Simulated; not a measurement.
**Run report: Ta$_{36}$HN$_{18}$ (charge +1), single-point calculation (part 1 of 2)**

The run: single-point calculation of Ta$_{36}$HN$_{18}$ (defect cell, 55 atoms in the cell, total charge +1). Method and program: DFT PBE, scalar-relativistic, plane waves, PAW, spin-polarised.

The structure derives from a Materials Project entry.

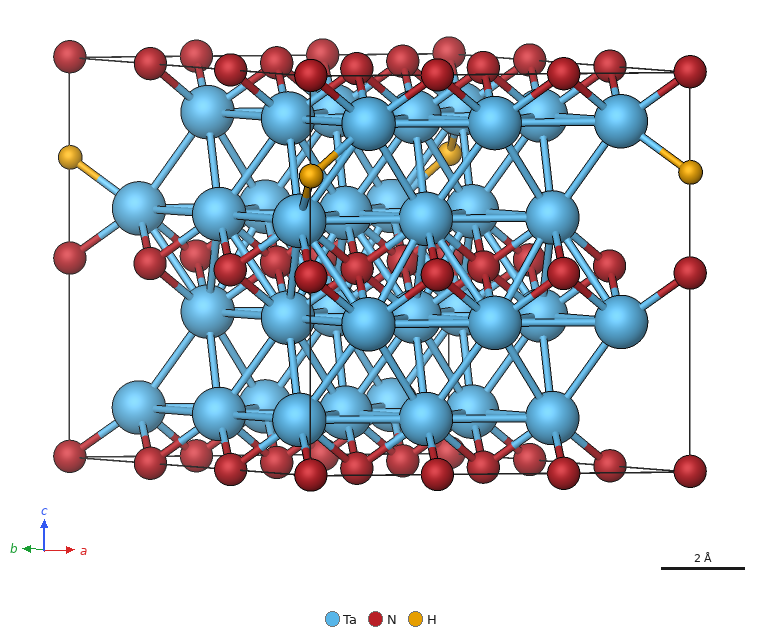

Figure 1. The structure (ball-and-stick view of the cell of the calculation, seen at an oblique angle). An atom can appear more than once, as a periodic image. Near neighbours in the periodic cell (some may lie outside the picture): Ta has 3 N at 2.18 to 2.19 Å and 12 Ta at 2.97 to 3.12 Å; Ta has 1 H at 2.16 to 2.18 Å, 3 N at 2.18 to 2.20 Å and 12 Ta at 2.98 to 3.13 Å; N has 6 Ta at 2.18 to 2.20 Å; H has 6 Ta at 2.16 to 2.18 Å.

**Input**
```yaml
crystal:
  lattice:
    - [9.338585, 0.0, 0.0]
    - [-4.669292, 8.087451, 0.0]
    - [0.0, 0.0, 9.739682]
  atoms:
    - { symbol: Ta, position: [0.2239256321, 0.1111046582, 0.3717293885] }
    - { symbol: Ta, position: [0.224538275, 0.1113030581, 0.8734718259], spin: 0.2 }
    - { symbol: Ta, position: [0.2235095823, 0.4442877909, 0.3727251657] }
    - { symbol: Ta, position: [0.2235020327, 0.4439960902, 0.8713517548] }
    - { symbol: Ta, position: [0.2236403933, 0.7773073198, 0.372428132] }
    - { symbol: Ta, position: [0.2232754818, 0.7775676608, 0.8715382147] }
    - { symbol: Ta, position: [0.5568913601, 0.1108550964, 0.3722453052] }
    - { symbol: Ta, position: [0.5568696943, 0.1110771467, 0.8722675246] }
    - { symbol: Ta, position: [0.5569230529, 0.4440718941, 0.3723560868] }
    - { symbol: Ta, position: [0.5568688261, 0.4438941535, 0.8721522632] }
    - { symbol: Ta, position: [0.5565485318, 0.7773544637, 0.3730316988] }
    - { symbol: Ta, position: [0.5569321413, 0.7774833377, 0.8711731093] }
    - { symbol: Ta, position: [0.8898257953, 0.110914783, 0.3714574295] }
    - { symbol: Ta, position: [0.8895578517, 0.1113304314, 0.873632995] }
    - { symbol: Ta, position: [0.8901680348, 0.444091131, 0.3721260906] }
    - { symbol: Ta, position: [0.8898181787, 0.443932059, 0.872390683] }
    - { symbol: Ta, position: [0.8897350235, 0.7769408977, 0.3715214144] }
    - { symbol: Ta, position: [0.8895220626, 0.7763961543, 0.8736288259], spin: 0.2 }
    - { symbol: Ta, position: [0.1125341246, 0.2223993609, 0.128436953] }
    - { symbol: Ta, position: [0.1126907731, 0.222861045, 0.6263916442], spin: 0.2 }
    - { symbol: Ta, position: [0.1125013713, 0.5552872667, 0.1276349955] }
    - { symbol: Ta, position: [0.1126627478, 0.5553653331, 0.6278650532] }
    - { symbol: Ta, position: [0.1125551541, 0.8882591645, 0.1281994222] }
    - { symbol: Ta, position: [0.1128091094, 0.8879121836, 0.6265165491], spin: 0.2 }
    - { symbol: Ta, position: [0.4459827249, 0.222043044, 0.1275728817] }
    - { symbol: Ta, position: [0.4453775222, 0.2217111677, 0.6284283937] }
    - { symbol: Ta, position: [0.4458047238, 0.5553435531, 0.1278468532] }
    - { symbol: Ta, position: [0.4454643178, 0.5552747163, 0.6276399677] }
    - { symbol: Ta, position: [0.4457439539, 0.888512905, 0.1278025139] }
    - { symbol: Ta, position: [0.4454259287, 0.8881911648, 0.627671971] }
    - { symbol: Ta, position: [0.7788960718, 0.2219906432, 0.1269673671] }
    - { symbol: Ta, position: [0.7790484482, 0.2217985553, 0.6288177735] }
    - { symbol: Ta, position: [0.7789301802, 0.555025108, 0.1272428866] }
    - { symbol: Ta, position: [0.7790994676, 0.5552986821, 0.6286431791] }
    - { symbol: Ta, position: [0.7785816739, 0.8884174909, 0.1285829739] }
    - { symbol: Ta, position: [0.7778262362, 0.8879105877, 0.6263167262] }
    - { symbol: "N", position: [0.0012121036, -0.0002857284, 0.0018467418] }
    - { symbol: "N", position: [0.00118841, -0.0004394787, 0.4981371502] }
    - { symbol: "N", position: [0.0021248534, 0.3336006298, 7.71459e-05] }
    - { symbol: "N", position: [0.0004179823, 0.3328067385, 0.4999574855] }
    - { symbol: "N", position: [0.0018559586, 0.6664305684, 9.80025e-05] }
    - { symbol: "N", position: [0.0007042713, 0.6658006103, 0.4998937895] }
    - { symbol: "N", position: [0.3345928379, -0.0008045317, 0.0001330857] }
    - { symbol: "N", position: [0.3349980787, 0.0001283191, 0.4998370901] }
    - { symbol: "N", position: [0.3345524741, 0.3335144073, 0.0001149532] }
    - { symbol: "N", position: [0.3350570355, 0.3328674369, 0.4998929735] }
    - { symbol: "N", position: [0.3348820066, 0.6663488873, -0.0008656771] }
    - { symbol: "N", position: [0.3344256626, 0.6662857422, 0.5001806568] }
    - { symbol: "N", position: [0.6672254051, -0.0013094024, 2.49017e-05] }
    - { symbol: "N", position: [0.6682016784, 0.0006316068, 0.4999530782] }
    - { symbol: "N", position: [0.6677708221, 0.333000494, -0.0001923551] }
    - { symbol: "N", position: [0.6682402989, 0.3330279755, 0.5008591659] }
    - { symbol: "N", position: [0.6672806743, 0.6665224251, 2.64722e-05] }
    - { symbol: "N", position: [0.6681560675, 0.6656861636, 0.4999390166] }
    - { symbol: H, position: [0.0024198071, -0.0002467642, 0.7499400164], spin: 0.2 }
magnetization:
  spin_polarized: true
total_charge: 1
basis:
  ecutwfc: 420
  fft_grid_basis: typed
kpoints:
  mp_grid: { grid: [3, 3, 1] }
hamiltonian:
  xc: pbe
  pseudopotentials: { kind: paw }
scf:
  occupations: { method: gaussian, width: 0.05 }
output:
  forces: true
  stress: false
  eigenvalues: true
  bader: true
  write_density: true
  volumetric_format: npy
  populations: true
```

Machine: 8 threads of Arm Neoverse V1, 24 GiB of memory available, shared host.

Run as:
```bash
dft run input.yaml --threads 8 --pin off --max-ram 16384MiB --backend cpu --events-out ev --progress --plain --runs-dir out
```

**The program's output**
```
Engine: dft, aarch64-unknown-linux-gnu
Pseudopotentials: kind: paw
Pseudopotential: Ta, paw, valence charge 13, recommended cutoff 420 eV (normal), Ta.paw
Pseudopotential: N, paw, valence charge 5, recommended cutoff 420 eV (normal), N.paw
Pseudopotential: H, paw, valence charge 1, recommended cutoff 420 eV (normal), H.paw
Functional definition: PBE
  parameter kappa = 0.804
  parameter beta = 0.06672455060314922
  exchange = pbe_x(kappa = kappa, mu = beta*pi^2/3)
  correlation = pbe_c(beta = beta)
Crystal: 55 atoms, lattice volume = 735.593 Å³
Basis set: ecut = 420 eV, 14385 PW (Γ), exchange–correlation on 128×128×144 points (8 copies of the dense FFT grid, shifted against one another)
Bands: 336, of which v1, the nominal top of the filled ones, is band 279 counted from 1 (278 counted from 0)
Symmetry: 1 space group operations
Space group: P1 (ITA 1), of the structure as read, at distance tolerance 9.0e-5 Å
Magnetic group: BNS 1.1 (UNI 1), of the structure as read, at distance tolerance 9.0e-5 Å
k-points: 5 of 9 (time reversal used)
Non-local potential: Ta, projectors of the file, l = 0: 3, l = 1: 2, l = 2: 2, l = 3: 1
Non-local potential: N, projectors of the file, l = 0: 2, l = 1: 2, l = 2: 1
Non-local potential: H, projectors of the file, l = 0: 2, l = 1: 1
PAW form: soft (Blöchl's): semilocal exchange-correlation on the pseudo side does not see the compensation charge
PAW one-centre angular grid: Ta, 590 points (default); XC on 64 Gauss nodes
PAW one-centre angular grid: N, 110 points (default); XC on 64 Gauss nodes
PAW one-centre angular grid: H, 110 points (default); XC on 64 Gauss nodes
Initial density: superposition of atomic densities (chi_scale 0.1, normalization cell, long waves kept (reshape's long-wave potential 0.06 eV rms))
Starting moments: Σ|m| = 1 μB on 5 of 55 sites
Initial wavefunctions: pseudopotential atomic-orbital guess
Functional: x = pbe(κ = 0.804, μ = 0.2195149727645171), c = pbe(β = 0.06672455060314922)
SCF iter   1: F=—  HF=-364566.408546 eV  |F-HF|=—  |Δ(HF+E_count)|=         —  Δρ=2.80e-2 (↑2.79e-2 ↓2.80e-2)  dr2=6.06e1  dr2_m=3.09e-2  M=0.208 μB ∫|m|=0.257 μB  β_m=0.30  ethr=3.10e-3  ⟨swp⟩=5.0  Hψ=12474  notcnv=0  defer=94
Mixer restart at iter 1: flushing history
preconditioner: auto → Kerker (q_TF=auto, 2.605 Å⁻¹)  [metal: Δε(μ)=0.026 eV  Ē_g=7.611 eV  σ=0.050 eV  W_gap=0.27  n_scr=212 (ndim 8)  ℏωp=22.5 eV  f_vac=0.000  D(μ)=50.49/eV (n_scr^D=550)]
spin=Collinear: Kerker preconditioning applied to the charge; magnetization (m = ρ↑ − ρ↓) channel mixes plain (no charge-response kernel on spin).
SCF iter   2: F=—  HF=-364561.127513 eV  |F-HF|=—  |Δ(HF+E_count)|=    5.28e0  Δρ=2.10e-2 (↑2.09e-2 ↓2.10e-2)  dr2=3.64e1  dr2_m=1.78e-2  M=0.157 μB ∫|m|=0.201 μB  β_m=0.65  ethr=3.10e-3  ⟨swp⟩=2.0  Hψ=3946  notcnv=0  defer=424
SCF iter   3: F=—  HF=-364552.649152 eV  |F-HF|=—  |Δ(HF+E_count)|=    8.48e0  Δρ=4.71e-3 (↑4.67e-3 ↓4.71e-3)  dr2=2.19e0  dr2_m=3.90e-5  M=0.019 μB ∫|m|=0.035 μB  β_m=0.64  ethr=3.10e-3  ⟨swp⟩=3.0  Hψ=5296  notcnv=0  defer=488
SCF iter   4: F=—  HF=-364552.190538 eV  |F-HF|=—  |Δ(HF+E_count)|=   4.59e-1  Δρ=1.98e-3 (↑1.98e-3 ↓1.96e-3)  dr2=1.64e-1  dr2_m=1.31e-4  M=0.000 μB ∫|m|=0.018 μB  β_m=0.82  ethr=3.93e-4  ⟨swp⟩=4.5  Hψ=5051  notcnv=0  defer=468
SCF iter   5: F=—  HF=-364552.152050 eV  |F-HF|=—  |Δ(HF+E_count)|=   3.85e-2  Δρ=4.75e-4 (↑4.63e-4 ↓4.75e-4)  dr2=9.09e-3  dr2_m=3.48e-6  M=0.001 μB ∫|m|=0.005 μB  β_m=0.90  ethr=2.94e-5  ⟨swp⟩=2.2  Hψ=4620  notcnv=0  defer=468
SCF iter   6: F=—  HF=-364552.156025 eV  |F-HF|=—  |Δ(HF+E_count)|=   3.98e-3  Δρ=1.78e-4 (↑1.74e-4 ↓1.78e-4)  dr2=2.55e-3  dr2_m=1.85e-7  M=0.001 μB ∫|m|=0.002 μB  β_m=0.95  ethr=1.63e-6  ⟨swp⟩=2.0  Hψ=4706  notcnv=0  defer=468
SCF iter   7: F=—  HF=-364552.155699 eV  |F-HF|=—  |Δ(HF+E_count)|=   3.26e-4  Δρ=1.22e-4 (↑1.22e-4 ↓1.22e-4)  dr2=5.28e-4  dr2_m=8.87e-9  M=0.000 μB ∫|m|=0.001 μB  β_m=0.82  ethr=4.57e-7  ⟨swp⟩=2.0  Hψ=4710  notcnv=0  defer=468
SCF iter   8: F=—  HF=-364552.155709 eV  |F-HF|=—  |Δ(HF+E_count)|=   1.02e-5  Δρ=3.41e-5 (↑3.41e-5 ↓3.39e-5)  dr2=7.50e-5  dr2_m=1.39e-9  M=0.000 μB ∫|m|=0.000 μB  β_m=0.91  ethr=9.46e-8  ⟨swp⟩=2.0  Hψ=4704  notcnv=0  defer=468
SCF iter   9: F=—  HF=-364552.155725 eV  |F-HF|=—  |Δ(HF+E_count)|=   1.56e-5  Δρ=1.13e-5 (↑1.13e-5 ↓1.12e-5)  dr2=8.90e-6  dr2_m=4.54e-10  M=0.000 μB ∫|m|=0.000 μB  β_m=0.96  ethr=1.34e-8  ⟨swp⟩=2.0  Hψ=4648  notcnv=0  defer=468
SCF iter  10: F=—  HF=-364552.155724 eV  |F-HF|=—  |Δ(HF+E_count)|=   1.15e-6  Δρ=5.35e-6 (↑5.34e-6 ↓5.35e-6)  dr2=1.84e-6  dr2_m=7.05e-11  M=0.000 μB ∫|m|=0.000 μB  β_m=0.86  ethr=1.59e-9  ⟨swp⟩=2.0  Hψ=4708  notcnv=0  defer=468
SCF iter  11: F=—  HF=-364552.155724 eV  |F-HF|=—  |Δ(HF+E_count)|=   1.16e-7  Δρ=1.68e-6 (↑1.68e-6 ↓1.68e-6)  dr2=1.27e-7  dr2_m=3.79e-11  M=0.000 μB ∫|m|=0.000 μB  β_m=0.92  ethr=3.29e-10  ⟨swp⟩=2.0  Hψ=4672  notcnv=0  defer=468
SCF iter  12: F=-364552.155724 eV  HF=-364552.155724 eV  |F-HF|=3.40e-8  |Δ(HF+E_count)|=   1.04e-8  Δρ=8.50e-7 (↑8.50e-7 ↓8.33e-7)  dr2=3.76e-8  dr2_m=2.55e-12  M=0.000 μB ∫|m|=0.000 μB  ethr=1.79e-11  ⟨swp⟩=11.9  Hψ=13870  notcnv=0
SCF 1 converged in 12 iterations: F = -364552.155724 eV  dr2 = 3.76e-8
  greatest PAW one-centre occupation: 0.999 electrons in one spin orbital (limit 2), on the Ta atom at site 23 (counted from 0), in its partial waves of l = 0
```

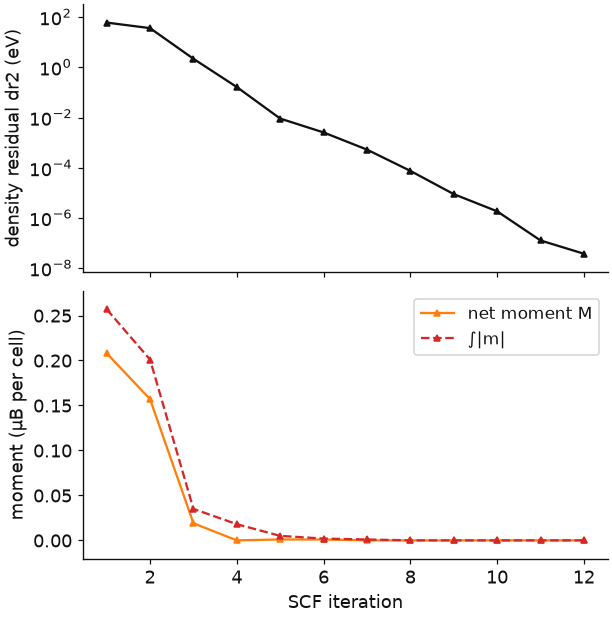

Figure 2. Convergence of the self-consistent field: density residual dr2 and magnetic moment against the SCF iteration. The residual falls at every step. The net moment goes from 0.2 to 0.0 μB per cell, and ∫|m| falls to zero.

```
WARN: the starting moments were not kept: the SCF closed with an absolute magnetisation of 1.4e-5 μB, where they sum to 1 μB in size (5 sites). That is at most 0.1 of that sum. Measured as dr2_m measures the in/out step, that magnetisation stands 1.6e-12 eV from none, at or under the dr2_threshold of 1.0e-7 eV: it is no larger than a step whose dr2_m would equal this threshold. The system may hold no moment; this SCF shows only that its start led to no more than that. To try another start: raise the starting moments (crystal.atoms[].spin, magnetization.per_species, magnetization.initial_magnetization, or on a non-collinear deck that types none of these the spinor_matrix: blocks that start its atoms; where the total moment is fixed, keep their sum and leave initial_magnetization as it is; typed ones take the place of any that the run laid by itself, positive ones on a crystal's lanthanoids without a Hubbard term where scf.initial_density.shell_occupations: [] is typed) or, if the notice of its spin-set hold's release reads "site moments contracting" or "site moments show no strong build", lengthen the hold (scf.mixing.spin_hold: { on: { confirm: 4 } }). Each may lead to a state that holds a moment. A second SCF, from the converged charge density, with the starting moments and any scf.initial_density.shell_occupations laid on it anew, would have followed, and was not run: the deck does not ask for one (magnetization.retry_lost_moments is false, the default). To let it run, set magnetization.retry_lost_moments: true and run the deck again, where that key's refused combinations let it; where memory then withholds it, that run's warning says so.
SCF converged after 12 iterations
Magnetization: 0.0000 μB (279.0000 up, 279.0000 down)
Absolute magnetization: 0.0000 μB (∫|ρ↑−ρ↓|, with the PAW one-centre terms)
Spin contamination: 0.0000 ħ² per cell (⟨S²⟩ above its minimum at these occupations)
Per-site moments (μB) at R_I (Å): [(6.764891475405821e-8, 0.9000390060454511), (2.5807150742568636e-7, 0.8918561112856394), (-1.0375339926511178e-7, 0.900390957791878), (3.575943554130835e-7, 0.9016058511423701), (-3.155477977058194e-8, 0.9005463429347917), (3.349537891396555e-7, 0.9013409362298673), (6.179965928075305e-8, 0.8996978130005023), (1.6404964526846323e-7, 0.9003796824171506), (2.4076397011651237e-8, 0.8996314791764289), (2.1201013507926652e-7, 0.9002931600566693), (-5.975340067635979e-8, 0.9000342186417148), (2.948422520617884e-7, 0.90143314118587), (3.3756072620207064e-8, 0.9005997021678904), (2.3410478888368313e-7, 0.8986581988861813), (6.531950684816853e-8, 0.8999823730752593), (1.87342226123874e-7, 0.9004385971378824), (1.1285567594257351e-7, 0.9001868990599227), (2.1573161245664537e-7, 0.8956523212260539), (1.291394129662133e-7, 0.9003089907478183), (1.6718180722556253e-7, 0.8946487556129017), (5.1499419102817096e-8, 0.8997727986023609), (1.9192144232481292e-7, 0.9002698559502561), (1.1651288600505626e-7, 0.9000817567860552), (1.9743832616734037e-7, 0.8919265424662653), (-1.8194260499395777e-8, 0.9005240085097446), (3.3774436852200673e-7, 0.9014412316313486), (1.0505294286182582e-7, 0.8997965939459783), (1.6425908592060533e-7, 0.9005416142997177), (4.4374550147375865e-8, 0.89971462020938), (2.5691939888132326e-7, 0.9002189179174563), (-1.5836995813050323e-8, 0.9000923539278588), (3.328717861391636e-7, 0.9013526028317675), (3.181325260732606e-8, 0.9004179827434761), (3.12442109221465e-7, 0.901430309048786), (7.723489740218294e-8, 0.9004901867865294), (1.7364176700168521e-7, 0.8985757747467662), (-9.022084134497364e-8, 0.9000817567860552), (-7.294948893679881e-8, 0.9000390060454511), (-1.0735620963342524e-7, 0.8988523642255368), (-8.867940222088525e-8, 0.8986816369272681), (-1.0197406755352642e-7, 0.8989844626820674), (-9.953190237082104e-8, 0.8988139687162859), (-1.1130727566402274e-7, 0.8990402675334608), (-1.0477495474403496e-7, 0.8991571236495696), (-1.087604136715502e-7, 0.8991354497007741), (-8.959634253123177e-8, 0.8992351088161826), (-1.1684904784218775e-7, 0.9016911464610783), (-5.616412606070903e-8, 0.9000342186417148), (-9.80146594035318e-8, 0.898906160804928), (-9.468385551914582e-8, 0.8988800057099166), (-6.074800169321561e-8, 0.9000923539278588), (-1.200634738432597e-7, 0.9016509734768207), (-9.297490623510061e-8, 0.8986634603683813), (-9.837414523036898e-8, 0.8985757747467662), (8.48699728552507e-8, 0.8918561112856394)]
Free energy (F): -364552.155724 eV
Harris-Foulkes:  -364552.155724 eV  (|F-HF|=3.40e-8)
Internal energy: -364552.117799 eV  (E = F + TS)
E sigma→0 (E₀):  -364552.136761 eV
Entropy (-TS):   -0.037925 eV (-0.690 meV/atom)
Fermi energy:    19.540731 eV
--- Per-component energies (eV) ---
  E_band       = -3243.319758
  E_kinetic    = 15538.475572
  E_local      = -22360.714986  (includes V_loc(G=0)·N_el)
  E_nonlocal   = 1318.080249
  E_hartree    = 7707.810476
  E_xc         = -8962.000859
  E_vxc        = -8743.025482  (∫ρ·V_xc dr)
  E_paw        = -304566.478433  (= ΣΔE_a)
  E_vpaw       = -4411.762371  (= ΣTr[D̂ρ^β])
  E_aug_tail   = 0.006145  (compensation charges beyond the density's cutoff)
  E_ewald      = -53227.295963
  E_smearing   = -0.037925  (= −TS)
  E_closure    = -0.000000  (closes the sum)
  E_deformation_potential = 26.836170  (in the stress; not in F)
  Σ components = -364552.155724   (vs F -364552.155724, Δ=0.00e0)
--- Forces (eV/Å), atoms counted from 1 ---
  atom   1  Ta     0.00763763    -0.01272268     0.00654106
  atom   2  Ta    -0.00680994    -0.00069858     0.01924680
  atom   3  Ta     0.00196371     0.00258617     0.00511843
  atom   4  Ta    -0.00444091     0.00938709     0.01257658
  atom   5  Ta    -0.00960180     0.00048369     0.02922148
  atom   6  Ta     0.02800560    -0.01085892     0.00150562
  atom   7  Ta    -0.00298444     0.00700855     0.00493000
  atom   8  Ta     0.00541704    -0.02317628     0.01992516
  atom   9  Ta     0.00194453    -0.00433326     0.00099131
  atom  10  Ta    -0.01007700     0.01333597     0.02643489
  atom  11  Ta     0.00318649    -0.00362917    -0.02175976
  atom  12  Ta    -0.01436903    -0.00396050     0.01816506
  atom  13  Ta    -0.00470359     0.00989043     0.02131042
  atom  14  Ta     0.00938839    -0.00022070     0.02335251
  atom  15  Ta    -0.00819205    -0.00290096     0.00727091
  atom  16  Ta     0.01945586     0.01691624     0.01475400
  atom  17  Ta     0.02085674    -0.00427531     0.01973678
  atom  18  Ta     0.00920783     0.00034646     0.01403498
  atom  19  Ta     0.01307811     0.00350285    -0.01802583
  atom  20  Ta     0.01571153    -0.00068874    -0.01774385
  atom  21  Ta     0.00674576     0.00114883    -0.00103551
  atom  22  Ta    -0.01641895    -0.01022738    -0.02953062
  atom  23  Ta     0.00254734     0.00808835    -0.00115429
  atom  24  Ta    -0.00249123     0.00952427    -0.01844259
  atom  25  Ta    -0.00481810    -0.00120014    -0.03056013
  atom  26  Ta     0.02113175     0.01018154     0.00048348
  atom  27  Ta    -0.00895362    -0.00537234    -0.00608472
  atom  28  Ta     0.02065053    -0.01107833    -0.01806516
  atom  29  Ta    -0.00457405    -0.00830267    -0.01022872
  atom  30  Ta     0.00400217     0.02624334    -0.01649883
  atom  31  Ta     0.00172536    -0.00111568     0.02317912
  atom  32  Ta    -0.01013891     0.00776970    -0.02027320
  atom  33  Ta    -0.00373524    -0.00142747    -0.00353816
  atom  34  Ta     0.00197803    -0.01006884    -0.00951894
  atom  35  Ta    -0.00296615    -0.01051656    -0.02590887
  atom  36  Ta     0.00991807     0.00619958    -0.01986768
  atom  37  N      0.00032018     0.00074547     0.01551674
  atom  38  N     -0.00386928     0.00195600    -0.01633398
  atom  39  N     -0.01115178    -0.00010887    -0.00338970
  atom  40  N      0.00323327     0.00868755    -0.00795400
  atom  41  N     -0.00026096    -0.00478746    -0.00167442
  atom  42  N     -0.00322802    -0.00448002    -0.00870568
  atom  43  N      0.00216386    -0.00436283     0.00311475
  atom  44  N      0.00259659     0.00325225    -0.00149085
  atom  45  N     -0.00121713     0.00358259     0.00608233
  atom  46  N     -0.00107374     0.00450584     0.00105909
  atom  47  N     -0.02020290     0.00236129     0.00512428
  atom  48  N     -0.00437066    -0.00129610    -0.00063124
  atom  49  N     -0.00644338     0.01627017     0.00367553
  atom  50  N     -0.00773560    -0.01694592    -0.00171828
```

Run time: the run behind this (55 atoms in its input) took 4.3 min of wall time on 8 threads of Arm Neoverse V1. The machine was shared, so the time is rough. The program was a development build.
